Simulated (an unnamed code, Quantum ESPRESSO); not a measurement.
## TbAl: vibrational entropy S against temperature, fitted and tested on a withheld row

System: TbAl, 1 Tb and 1 Al in the cell, space group Pm-3m. Cell as run: a = 3.558, b = 3.558, c = 3.558 Å, angles 90.0, 90.0, 90.0°, 2 atoms.

Method: DFT PBEsol, scalar-relativistic, plane waves, PseudoDojo norm-conserving, 4f in core pseudopotentials (Quantum ESPRESSO 7.5). Settings shared by all rows: cutoff 42 Ry, 8×8×8 k-mesh, Methfessel-Paxton occupations, smearing width 0.02 Ry, 2×2×2 q-mesh, acoustic sum rule “crystal”, DOS mesh 13×13×13. The files freeze the 4f shell of Tb into the core, so its moment is left out. QE PseudoDojo and the unnamed code, PseudoDojo differ by 0.4 cm⁻¹ in the root mean square and by 1.1 cm⁻¹ at most, 0.4 % of the highest mode compared (acoustic modes at Γ left out; ph.x's values are those before the sum rule). These are harmonic frequencies at zero temperature: anharmonic shifts and linewidths and thermal expansion are left out. Spin-orbit coupling is left out, which can matter for the heavy elements here. The 4f electrons are frozen in the core as for a trivalent ion, in files made for PBE, so their moments and any magnetic order are left out. The cutoff lies under the value recommended for these files.

Harmonic thermodynamic functions per atom, summed over the density of states scaled to three modes an atom; melting is ignored.

Computed values, one withheld:

```csv
temperature (K),vibrational entropy S (J/mol-atom/K)
0,0.00
50,5.53
100,14.09
200,27.47
300,?
400,43.54
500,48.95
600,53.42
700,57.21
800,60.51
900,63.42
1000,66.03
```

**Question.** What vibrational entropy S should the row at temperature = 300 K hold? Fit a suitable law to the other rows.

**Law.** At high temperature the harmonic entropy is S = 3R [ln(T/θ₀) + 1] + b/T², with kθ₀ the geometric mean of ħω, so S − 3R ln T is a straight line in 1/T² (3R = 24.943 J/(mol K), T in K). Only rows from 300 K up are used. In symbols, S − 3R ln T = c0 + c1 (10⁴/T²), with vibrational entropy S in J/mol-atom/K.

**Fit.** Least squares on 7 rows: the means are 0.026951 for 10⁴/T² and -106.152 for S − 3R ln T; the sums about the means are Sxx = 0.00210642 and Sxy = 0.0145452. So c1 = Sxy/Sxx = 6.9052 and c0 = -106.152 − c1 × 0.026951 = -106.338.

```csv
temperature (K),10⁴/T²,S − 3R ln T,computed,fit,computed − fit
400,0.0625,-105.9075,43.54,43.541,-0.001
500,0.04,-106.0635,48.95,48.952,-0.002
600,0.027778,-106.1412,53.42,53.415,0.005
700,0.020408,-106.1962,57.21,57.209,0.001
800,0.015625,-106.2269,60.51,60.507,0.003
900,0.012346,-106.2549,63.42,63.422,-0.002
1000,0.01,-106.2729,66.03,66.034,-0.004
```

The intercept is 3R (1 − ln θ₀), so θ₀ = exp(1 − c0/3R) = 193 K, or 134 cm⁻¹.

**Prediction.** At temperature = 300 K, 10⁴/T² = 0.11111, the fit gives S − 3R ln T = -105.5708, so the law predicts 36.701 J/mol-atom/K. The computed value is 36.69 J/mol-atom/K, 0.011 below the prediction (under 0.1 % of it). The row lies beyond the fitted rows, so this is an extrapolation.

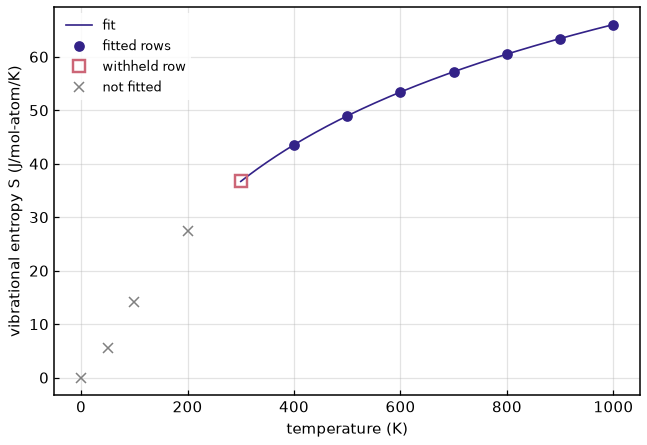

The rows, the fitted law and the withheld row.

Wall times in the study that this comes from, which may hold more runs than are used here (PBEsol, TbAl, 2 atoms, k-mesh 8×8×8, cutoff 42 Ry, q-mesh 2×2×2):

| program | run | hardware | wall time |
| --- | --- | --- | --- |
| Quantum ESPRESSO's ph.x | phonons by linear response | 4 MPI ranks of Arm Neoverse N1, shared host | 5.9 min |
| Quantum ESPRESSO's matdyn.x | phonon density of states, Eliashberg function | 1 thread of Arm Neoverse N1, overloaded host | 40 s |

Each time is that of one step. Some steps read the files of earlier runs, which need not all be listed here.

[Host names and launcher messages were left out of these logs when they were recorded.]

[Logs are printed without paths, hosts, clocks, repeated set-up lines and the standing remarks that a program may print on its own settings, such as how far it seeks lower states.]

[Hosts, paths, dates, database ids (printed as entryN), source tags and the programs' standing remarks are cut or masked in the printed files.]
